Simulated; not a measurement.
**Run report: PtTe2, single-point calculation**

The run: single-point calculation of PtTe2 (3 atoms in the cell). Method and program: DFT, PBEsol, all-electron LAPW, scalar-relativistic; levels and slopes on a fine mesh, independent-particle optical spectra, no spin polarisation.

The structure derives from an entry of the Crystallography Open Database.

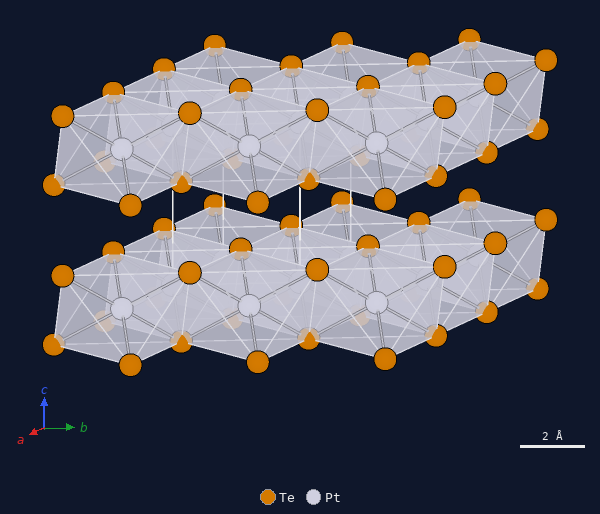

**Figure 1.** The input geometry (polyhedral view of the cell of the calculation, repeated 2 × 2 × 1, seen slightly off an axis; polyhedra are completed across the faces of the cell). An atom can appear more than once, as a periodic image.

The input:
```yaml
crystal:
  lattice:
    - [4.04571888134, 0.0, 0.0]
    - [-2.02285944067, 3.50369532781, 0.0]
    - [0.0, 0.0, 5.13806983842]
  atoms:
    - { symbol: Te, position: [0.333333333333, 0.666666666667, 0.261732904454] }
    - { symbol: Te, position: [0.666666666667, 0.333333333333, 0.738267095546] }
    - { symbol: Pt, position: [0.0, 0.0, 0.0] }
kpoints:
  mp_grid: { grid: [10, 10, 6] }
scf:
  occupations: { method: fermi_dirac, width: 0.08 }
hamiltonian:
  xc: pbesol
  pseudopotentials: { kind: all_electron, lapw: { basis_error: 0.001 } }
output:
  forces: true
  stress: true
  eigenvalues: true
  eigenstates:
    nscf_kmesh: { grid: [14, 14, 10] }
    de_dk: true
    e_range: [-14, 14]
  optics:
    e_range: [0, 30]
    de: 0.2
    sigma: 0.15
    bands: { spectra_wanted_up_to: 30 }
    nscf_kmesh: { grid: [14, 14, 10] }
    drude_damping: 0.2
checkpoint:
  write: ck
  write_wavefunctions: false
```

Hardware: 2 threads of Intel Xeon (Sapphire Rapids), 16 GiB of memory available, shared host.

Launch command:
```bash
dft run input.yaml --threads 2 --pin off --max-ram 6144MiB --backend cpu --events-out ev --progress --plain --runs-dir out
```

What the program printed:
```
LAPW: plane waves up to 8.610 Å⁻¹, error target 1.0e-3 eV per atom; small_component_spin mean_spin; Te in spheres of 1.335 Å, 24 of its electrons in bands, Dirac shells []; Pt in spheres of 1.361 Å, 42 of its electrons in bands, Dirac shells [] (how accurate: hamiltonian.pseudopotentials.lapw.basis_error, Limitations)
Engine: dft, x86_64-unknown-linux-gnu
Pseudopotentials: kind: all_electron
Pseudopotential: Te, LAPW, valence charge 24, lapw/all_electron/scalar/gaussian/Te, Koelling and Harmon's equation, gaussian nucleus
Pseudopotential: Pt, LAPW, valence charge 42, lapw/all_electron/scalar/gaussian/Pt, Koelling and Harmon's equation, gaussian nucleus
Functional definition: PBEsol
  exchange = pbesol_x
  correlation = pbesol_c
Crystal: 3 atoms, lattice volume = 72.832 Å³
Basis set: ecut = 282.4405937995684 eV, 771 PW (Γ), exchange–correlation at level 2
Bands: 54, of which v1, the nominal top of the filled ones, is band 45 counted from 1 (44 counted from 0)
Symmetry: 12 space group operations
Space group: P-3m1 (ITA 164), of the structure as read, at distance tolerance 4.2e-5 Å
k-points: 72 of 600
Non-local potential: Te, projectors of the file, none
Non-local potential: Pt, projectors of the file, none
Initial density: superposition of atomic densities (chi_scale 0.1, normalization cell, long waves kept (reshape's long-wave potential 0.01 eV rms))
Initial wavefunctions: plane waves of lowest kinetic energy (no species holds an atomic orbital)
Functional: x = pbesol(κ = 0.804, μ = 0.12345679012345678), c = pbesol(β = 0.046)
iter 1 solved again at ethr=3.70e-4 eV; its pass at ethr=1.00e-1 eV (dr2=3.33e-1 eV) is discarded
SCF iter   1: F=—  HF=-870431.696378 eV  |F-HF|=—  |Δ(HF+E_count)|=         —  Δρ=2.44e-2  dr2=3.34e-1  ethr=3.70e-4  ⟨swp⟩=2.5  Hψ=25093  notcnv=0
preconditioner: auto → LDOS  [metal: Δε(μ)=0.051 eV  Ē_g=11.080 eV  σ=0.080 eV  W_gap=0.16  n_scr=22 (ndim 8)  ℏωp=20.4 eV  f_vac=0.063  D(μ)=1.06/eV (n_scr^D=2)  β→1.0]
SCF iter   2: F=—  HF=-870431.517436 eV  |F-HF|=—  |Δ(HF+E_count)|=   1.79e-1  Δρ=9.46e-3  dr2=8.31e-2  ethr=3.70e-4  ⟨swp⟩=3.0  Hψ=12021  notcnv=0
iter 3 solved again at ethr=2.92e-6 eV; its pass at ethr=9.23e-5 eV (dr2=2.62e-3 eV) is discarded
SCF iter   3: F=—  HF=-870431.299051 eV  |F-HF|=—  |Δ(HF+E_count)|=   2.18e-1  Δρ=2.14e-3  dr2=2.61e-3  ethr=2.92e-6  ⟨swp⟩=2.0  Hψ=20000  notcnv=0
SCF iter   4: F=—  HF=-870431.284955 eV  |F-HF|=—  |Δ(HF+E_count)|=         —  Δρ=6.60e-4  dr2=2.41e-4  ethr=2.91e-6  ⟨swp⟩=2.5  Hψ=11288  notcnv=0
the basis was enlarged: its passes take 625.0 KiB over the memory plan, 2 of 2 planned eigensolver slots
SCF iter   5: F=—  HF=-870431.284830 eV  |F-HF|=—  |Δ(HF+E_count)|=   1.25e-4  Δρ=1.67e-4  dr2=1.27e-5  ethr=2.67e-7  ⟨swp⟩=2.0  Hψ=11200  notcnv=0
SCF iter   6: F=—  HF=-870431.284838 eV  |F-HF|=—  |Δ(HF+E_count)|=   8.52e-6  Δρ=3.16e-5  dr2=8.79e-7  ethr=1.42e-8  ⟨swp⟩=2.1  Hψ=11207  notcnv=0
SCF iter   7: F=—  HF=-870431.284838 eV  |F-HF|=—  |Δ(HF+E_count)|=   7.68e-7  Δρ=8.97e-6  dr2=3.90e-8  ethr=9.76e-10  ⟨swp⟩=2.2  Hψ=11215  notcnv=0
SCF iter   8: F=—  HF=-870431.284838 eV  |F-HF|=—  |Δ(HF+E_count)|=   2.98e-8  Δρ=2.26e-6  dr2=5.32e-9  ethr=4.34e-11  ⟨swp⟩=3.0  Hψ=11563  notcnv=0
SCF iter   9: F=—  HF=-870431.284838 eV  |F-HF|=—  |Δ(HF+E_count)|=   3.49e-9  Δρ=7.40e-7  dr2=3.96e-10  ethr=1.01e-11 (applied; sched 5.92e-12)  ⟨swp⟩=2.0  Hψ=11200  notcnv=0
SCF iter  10: F=—  HF=-870431.284838 eV  |F-HF|=—  |Δ(HF+E_count)|=   1.28e-9  Δρ=1.43e-7  dr2=1.05e-11  ethr=1.01e-11 (applied; sched 1.00e-12)  ⟨swp⟩=2.0  Hψ=11200  notcnv=0
SCF iter  11: F=-870431.284838 eV  HF=-870431.284838 eV  |F-HF|=8.15e-10  |Δ(HF+E_count)|=   1.98e-9  Δρ=2.44e-8  dr2=2.85e-13  ethr=1.01e-11 (applied; sched 1.00e-12)  ⟨swp⟩=2.0  Hψ=11200  notcnv=0
SCF 1 converged in 11 iterations: F = -870431.284838 eV  dr2 = 2.85e-13
```

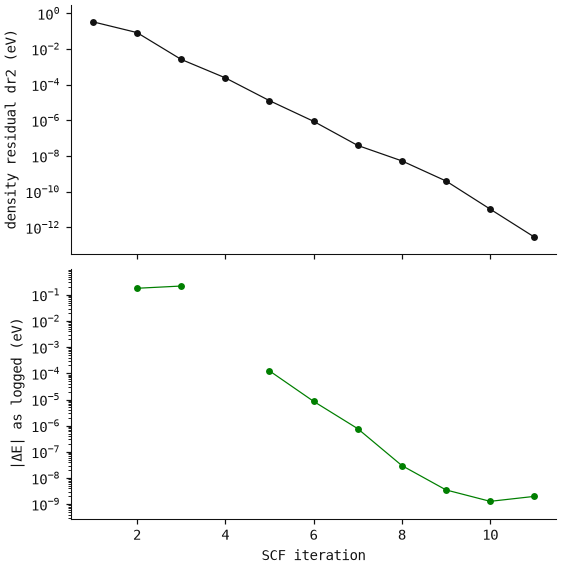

**Figure 2.** Convergence of the self-consistent field: density residual dr2 and size of the energy change against the SCF iteration. The residual falls at every step.

```
NSCF: frozen V_eff on 208 k-points
NSCF: frozen V_eff on 208 k-points
SCF converged after 11 iterations
Free energy (F): -870431.284838 eV
Harris-Foulkes:  -870431.284838 eV  (|F-HF|=8.15e-10)
Internal energy: -870431.259987 eV  (E = F + TS)
E sigma→0 (E₀):  -870431.272412 eV
Entropy (-TS):   -0.024851 eV (-8.284 meV/atom)
Fermi energy:    16.743833 eV
--- Per-component energies (eV) ---
  E_band       = -5821.366737
  E_kinetic    = 958993.248012
  E_xc         = -18978.497360
  E_electrostatic = -1810446.010638  (all electrons and nuclei)
  E_smearing   = -0.024851  (= −TS)
  E_closure    = 0.000000  (closes the sum)
  E_atoms      = -870416.047744  (free atoms, spherical and without spin; not in F)
  Σ components = -870431.284838   (vs F -870431.284838, Δ=0.00e0)
  Basis errors (estimates in eV, not in F): energy 4.1e-4 per atom: plane waves 3.7e-4 (2.1e-4 summed), levels above the bands 2.9e-44, relativity 3.6e-8, radial functions 4.6e-5, core shells 1.9e-7; eigenvalues (radial functions only) 1.2e-6; not estimated: angular momenta, meshes, grids; target (lapw.basis_error) 1.0e-3; muffin-tin radii Te 1.335 Å, Pt 1.361 Å
--- Forces (eV/Å), atoms counted from 1 ---
  atom   1  Te     0.00000000    -0.00000000    -0.00267014
  atom   2  Te    -0.00000000     0.00000000     0.00267014
  atom   3  Pt     0.00000000    -0.00000000     0.00000000
  max |Σ_I F_I| component: 1.16e-18 eV/Å
--- Stress (GPa, compression-positive) ---
        0.003282       0.000000      -0.000000
        0.000000       0.003282       0.000000
       -0.000000       0.000000       0.010329
  P = ⅓ Tr σ = 0.0056 GPa (0.056 kbar)
--- Band table (eV; the first three rows and the last of 72) ---
  k-point 0: bands = ["-287.0059", "-287.0059", "-286.9295", "-286.9295", "-286.9214", "-143.1597", "-143.1597", "-93.2672", "-93.2669", "-93.2620", "-93.2620", "-93.2619", "-93.2619", "-82.3747", "-50.9472", "-50.9374", "-50.9374", "-50.9094", "-50.8885", "-50.8885", "-50.8386", "-36.5962", "-36.5962", "-36.5088", "-20.7219", "-20.7219", "-20.7075", "-20.7018", "-20.7009", "-20.7009", "-20.7007", "-20.7007", "-20.6934", "-20.6934", "2.6603", "6.2025", "10.0003", "11.0343", "11.0343", "13.0232", "13.0232", "14.1169", "16.2695", "16.2695", "17.6789", "17.6789", "18.3574", "19.3021", "20.9285", "22.7007", "22.7007", "26.0619", "26.2485", "26.2485"]
  k-point 1: bands = ["-287.0059", "-287.0059", "-286.9295", "-286.9295", "-286.9214", "-143.1597", "-143.1597", "-93.2672", "-93.2669", "-93.2620", "-93.2620", "-93.2619", "-93.2619", "-82.3747", "-50.9472", "-50.9374", "-50.9374", "-50.9094", "-50.8885", "-50.8885", "-50.8386", "-36.5962", "-36.5962", "-36.5088", "-20.7208", "-20.7208", "-20.7073", "-20.7032", "-20.7032", "-20.7019", "-20.6995", "-20.6995", "-20.6935", "-20.6935", "2.7972", "5.7386", "10.5717", "11.0599", "11.0599", "13.0117", "13.0117", "14.1515", "16.0223", "16.0223", "17.5892", "18.0283", "18.0283", "19.5606", "21.4655", "22.5208", "22.5208", "25.4566", "25.4566", "25.5521"]
  k-point 2: bands = ["-287.0059", "-287.0059", "-286.9295", "-286.9295", "-286.9214", "-143.1597", "-143.1597", "-93.2671", "-93.2670", "-93.2620", "-93.2620", "-93.2619", "-93.2619", "-82.3747", "-50.9472", "-50.9374", "-50.9374", "-50.9094", "-50.8885", "-50.8885", "-50.8386", "-36.5962", "-36.5962", "-36.5088", "-20.7180", "-20.7180", "-20.7069", "-20.7061", "-20.7061", "-20.7022", "-20.6995", "-20.6995", "-20.6933", "-20.6933", "3.1902", "4.8592", "11.1128", "11.1128", "11.6767", "12.9915", "12.9915", "14.2749", "15.6606", "15.6606", "16.2475", "18.6667", "18.6667", "20.2834", "22.0667", "22.0667", "22.2262", "24.2072", "24.6513", "24.6513"]
  k-point 71: bands = ["-287.0059", "-287.0059", "-286.9295", "-286.9295", "-286.9214", "-143.1597", "-143.1597", "-93.2671", "-93.2670", "-93.2620", "-93.2620", "-93.2620", "-93.2620", "-82.3747", "-50.9472", "-50.9374", "-50.9374", "-50.9094", "-50.8885", "-50.8885", "-50.8386", "-36.5986", "-36.5980", "-36.5086", "-20.7148", "-20.7140", "-20.7125", "-20.7040", "-20.7001", "-20.6999", "-20.6992", "-20.6975", "-20.6965", "-20.6958", "4.9591", "5.0541", "10.4028", "10.6022", "11.2234", "12.3187", "12.6993", "13.1087", "13.3110", "14.0093", "14.2039", "19.2577", "19.3013", "22.3775", "23.1122", "23.7587", "23.9179", "25.1304", "25.2403", "25.7049"]
--- Fermi surface from the table of eigenstates, both spin states counted (twice the sheets' area in a run without spin) ---
  How far the three rows differ hints at the mesh's error and does not bound it.
  reading                E - E_F (eV)   area (Å⁻²)  resistivity times mean free path along x, y, z (Ω·m²), under one mean free path over the surface
  by tetrahedra                0.0549       16.873  1.8459e-15  1.8459e-15  1.7474e-15
  by the states' slopes        0.0112       19.057  1.5996e-15  1.5996e-15  1.6135e-15
  on every second point        0.1076       10.959  2.9593e-15  2.9593e-15  2.5024e-15
```

Results in brief:

```tsv
quantity	value
outcome	converged
space group (tolerance 0.01 Å)	P-3m1 (164)
electrons in bands (core shells apart)	90
free energy	−870431.2848 eV
Fermi energy	16.744 eV
pressure	0.01 GPa
largest force (length of the vector)	0.003 eV/Å
wall time	3.4 min (CPU time 6.8 min)
peak memory	1.3 GiB
```

Notes:

Warnings of the run: the optical spectrum is taken on partly filled bands. Spin–orbit coupling is left out, which matters for Pt.
